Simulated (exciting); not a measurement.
**Nb2O5: the Nb L₃ edge from the Bethe–Salpeter equation**

Aim: the Nb L₃ absorption edge of Nb2O5 with the electron–hole interaction treated explicitly, and what each term of the kernel does.

Program: exciting sodium. Level of theory: X-ray absorption, core-level Bethe-Salpeter equation, exchange and statically screened direct term, Tamm-Dancoff, all-electron LAPW+lo LDA. Results are calculated unless marked as measured.

**1. Set-up**

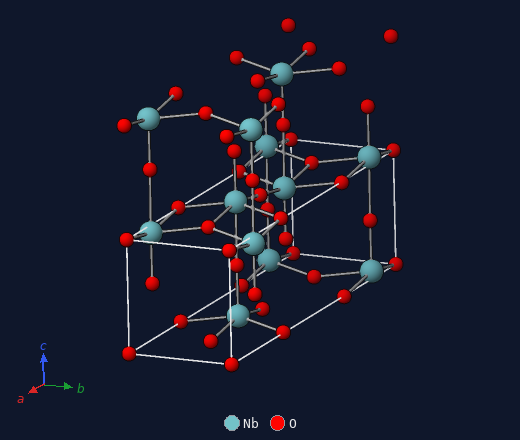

Start, viewed slightly off an axis; niobium teal, oxygen red. 1×1×2 cells are drawn. This picture shows the conventional cell, with its axes. Bonds to atoms that aren't drawn are left out. Some periodic images of atoms are drawn too.

Structure file:

```xyz
7
Lattice="6.5037 -1.9294 0.0000 6.5037 1.9294 0.0000 -0.0588 0.0000 4.0182" Properties=species:S:1:pos:R:3 pbc="T T T"
Nb    1.9019    0.0000    0.2735
Nb   11.0468    0.0000    3.7447
O     4.0375    0.0000    3.9964
O     8.9111    0.0000    0.0218
O     0.0000    0.0000    0.0000
O     1.9083    0.0000    2.0719
O    11.0404    0.0000    1.9463
```

Differences between curves are given as r.m.s. difference over r.m.s. height.

**2. The self-consistent potential**

The species files are the program's own, with muffin-tin radii set in the input.

input.xml

```
<input>
  <title>Nb2O5</title>
  <structure speciespath="." autormt="false" epslat="1.0e-5">
    <crystal>
      <basevect>12.2902925614 -3.6460605360 0.0000000000</basevect>
      <basevect>12.2902925614 3.6460605360 0.0000000000</basevect>
      <basevect>-0.1111951142 0.0000000000 7.5932726273</basevect>
    </crystal>
    <species speciesfile="Nb.xml" rmt="1.911">
      <atom coord="0.1465210200 0.1465210200 0.0680607200"/>
      <atom coord="0.8534789800 0.8534789800 0.9319392800"/>
    </species>
    <species speciesfile="O.xml" rmt="1.386">
      <atom coord="0.3148983800 0.3148983800 0.9945679700"/>
      <atom coord="0.6851016200 0.6851016200 0.0054320300"/>
      <atom coord="0.0000000000 0.0000000000 0.0000000000"/>
      <atom coord="0.1490380000 0.1490380000 0.5156265500"/>
      <atom coord="0.8509620000 0.8509620000 0.4843734500"/>
    </species>
  </structure>
  <groundstate do="fromscratch" xctype="LDA_PW" ngridk="4 4 3" rgkmax="6.5" gmaxvr="14" nempty="8" swidth="0.001" maxscl="100" epsengy="1e-5"/>
</input>
```

Run with:

```
$ OMP_NUM_THREADS=1 mpirun -n 4 exciting
```

What it wrote:

```text
EXCITING SODIUM started
********************************************************************************
* Ground-state run starting from atomic densities                              *
********************************************************************************
+ Starting initialization                                                      +
 Lattice vectors (cartesian) :
     12.2902925614     -3.6460605360      0.0000000000
     12.2902925614      3.6460605360      0.0000000000
     -0.1111951142      0.0000000000      7.5932726273
 Reciprocal lattice vectors (cartesian) :
      0.2556157746     -0.8616402889      0.0037432115
      0.2556157746      0.8616402889      0.0037432115
     -0.0000000000      0.0000000000      0.8274673669
 Unit cell volume                           :     680.5265677735
 Brillouin zone volume                      :       0.3644974718
 Species :    1 (Nb)
     parameters loaded from                 :    Nb.xml
     name                                   :    niobium
     nuclear charge                         :     -41.00000000
     electronic charge                      :      41.00000000
     atomic mass                            :  169357.97030000
     muffin-tin radius                      :       1.91100000
     # of radial points in muffin-tin       :     400
     atomic positions (lattice) :
       1 :   0.00000000  0.00000000  0.00000000
       2 :   0.70695796  0.70695796  0.86387856
 Species :    2 (O)
     parameters loaded from                 :    O.xml
     name                                   :    oxygen
     nuclear charge                         :      -8.00000000
     electronic charge                      :       8.00000000
     atomic mass                            :   29165.12203000
     muffin-tin radius                      :       1.38600000
     # of radial points in muffin-tin       :     250
     atomic positions (lattice) :
       1 :   0.16837736  0.16837736  0.92650725
       2 :   0.53858060  0.53858060  0.93737131
       3 :   0.85347898  0.85347898  0.93193928
       4 :   0.00251698  0.00251698  0.44756583
       5 :   0.70444098  0.70444098  0.41631273
 Total number of atoms per unit cell        :       7
 Spin treatment                             :    spin-unpolarised
 Number of Bravais lattice symmetries       :       4
 Number of crystal symmetries               :       4
 k-point grid                               :       4    4    3
 Total number of k-points                   :      17
 k-point set is reduced with crystal symmetries
 R^MT_min * |G+k|_max (rgkmax)              :       6.50000000
 Species with R^MT_min                      :       2 (O)
 Maximum |G+k| for APW functions            :       4.68975469
 Maximum |G| for potential and density      :      14.00000000
 G-vector grid sizes                        :      60    60    36
 Total number of G-vectors                  :   31563
 Maximum angular momentum used for
     APW functions                          :       8
     computing H and O matrix elements      :       8
     potential and density                  :       8
     inner part of muffin-tin               :       2
 Total nuclear charge                       :    -122.00000000
 Total electronic charge                    :     122.00000000
 Total core charge                          :      66.00000000
 Total valence charge                       :      56.00000000
 Number of empty states                     :       8
 Total number of valence states             :      37
 Maximum Hamiltonian size                   :    1242
 Maximum number of plane-waves              :    1196
 Total number of local-orbitals             :      46
 Exchange-correlation type                  :       3
     Perdew-Wang, Phys. Rev. B 45, 13244 (1992)
 Smearing scheme                            :    Gaussian
 Smearing width                             :       0.00100000
 Using multisecant Broyden potential mixing
+ Ending initialization                                                        +
********************************************************************************
* Groundstate module started                                                   *
********************************************************************************
 Output level for this task is set to normal
+ Self-consistent loop started                                                 +
 Density and potential initialised from atomic data
+ SCF iteration number :    1                                                  +
 Total energy                               :     -7980.86886805
 _______________________________________________________________
 Fermi energy                               :         0.14763851
 Kinetic energy                             :      8294.72910258
 Coulomb energy                             :    -16004.41035736
 Exchange energy                            :      -260.72800352
 Correlation energy                         :       -10.45960975
 DOS at Fermi energy (states/Ha/cell)       :         0.00000000
 Electron charges :
     core                                   :        66.00000000
     core leakage                           :         0.00036835
     valence                                :        56.00000000
     interstitial                           :        14.31783751
     charge in muffin-tin spheres :
                  atom     1    Nb          :        36.06928489
                  atom     2    Nb          :        36.06928489
                  atom     3     O          :         7.07994489
                  atom     4     O          :         7.07994489
                  atom     5     O          :         7.11646153
                  atom     6     O          :         7.13362070
                  atom     7     O          :         7.13362070
     total charge in muffin-tins            :       107.68216249
     total charge                           :       122.00000000
 Estimated fundamental gap                  :         0.26070794
        valence-band maximum at   15      0.5000  0.5000  0.3333
     conduction-band minimum at    7      0.5000  0.5000  0.0000
[... further iterations ...]
| Convergence targets achieved. Performing final SCF iteration                 +
 Total energy                               :     -8007.25157084
 _______________________________________________________________
 Fermi energy                               :         0.16933368
 Kinetic energy                             :      8269.66180972
 Coulomb energy                             :    -16006.78001306
 Exchange energy                            :      -259.72267077
 Correlation energy                         :       -10.41069673
 DOS at Fermi energy (states/Ha/cell)       :         0.00000000
 Electron charges :
     core                                   :        66.00000000
     core leakage                           :         0.00035197
     valence                                :        56.00000000
     interstitial                           :        15.90395288
     charge in muffin-tin spheres :
                  atom     1    Nb          :        36.92347049
                  atom     2    Nb          :        36.92347049
                  atom     3     O          :         6.46034035
                  atom     4     O          :         6.46034035
                  atom     5     O          :         6.45461744
                  atom     6     O          :         6.43690401
                  atom     7     O          :         6.43690401
     total charge in muffin-tins            :       106.09604712
     total charge                           :       122.00000000
 Estimated fundamental gap                  :         0.08575424
        valence-band maximum at   10      0.5000  0.0000  0.3333
     conduction-band minimum at    7      0.5000  0.5000  0.0000
+ Self-consistent loop stopped                                                 +
 STATE.OUT is written
********************************************************************************
* Groundstate module stopped                                                   *
********************************************************************************
 Total time spent (seconds)                 :       251.94
| EXCITING SODIUM stopped                                                      =
```

Run time: 4.2 min. Hardware: 4 MPI ranks of Arm Neoverse V2, shared host.

The mesh shows a gap of 2.33 eV. Core levels (Dirac, from the valence top):

```tsv
atom	level	energy (eV)
Nb	2s1/2	-2622.6
Nb	2p1/2	-2408.3
Nb	2p3/2	-2312.7
Nb	3s1/2	-433.9
Nb	3p1/2	-353.2
Nb	3p3/2	-337.7
Nb	3d3/2	-194.6
Nb	3d5/2	-191.7
O	1s1/2	-500.5
```

**3. A richer basis for the empty states**

Each species file gets more local orbitals, built from u and its energy derivative at 0.15 Ha and u at 0.9 Ha.

input.xml is that of step 2.

SPECIES.xml, added lines

```
<lo l="L">  <!-- L = 0, 1, 2 -->
  <wf matchingOrder="0" trialEnergy="0.1500" searchE="false"/>
  <wf matchingOrder="1" trialEnergy="0.1500" searchE="false"/>
  <wf matchingOrder="0" trialEnergy="0.9000" searchE="false"/>
</lo>
```

Run with:

```
$ OMP_NUM_THREADS=1 mpirun -n 4 exciting
```

What it wrote:

```text
EXCITING SODIUM started
********************************************************************************
* Ground-state run starting from atomic densities                              *
********************************************************************************
+ Starting initialization                                                      +
[... lattice and species ...]
 Spin treatment                             :    spin-unpolarised
 Number of Bravais lattice symmetries       :       4
[...]
valence-band maximum at   10      0.5000  0.0000  0.3333
     conduction-band minimum at    7      0.5000  0.5000  0.0000
+ Self-consistent loop stopped                                                 +
 STATE.OUT is written
********************************************************************************
* Groundstate module stopped                                                   *
********************************************************************************
 Total time spent (seconds)                 :       267.38
| EXCITING SODIUM stopped                                                      =
[key lines of the parts left out:]
Total energy                               :     -8007.25440952
Fermi energy                               :         0.16966578
```

Run time: 4.5 min. Hardware: 4 MPI ranks.

Against the first ground state the total energy moves by -11 meV an atom and the gap by 0.00 eV.

[end of part 1 of 3]

[Banner, clock and machine lines of the logs are left out without a mark of their own.]

[Logs are printed without paths, hosts, clocks, repeated set-up lines and the standing remarks that a program may print on its own settings, such as how far it seeks lower states.]

[Hosts, paths, dates, database ids (printed as entryN), source tags and the programs' standing remarks are cut or masked in the printed files.]
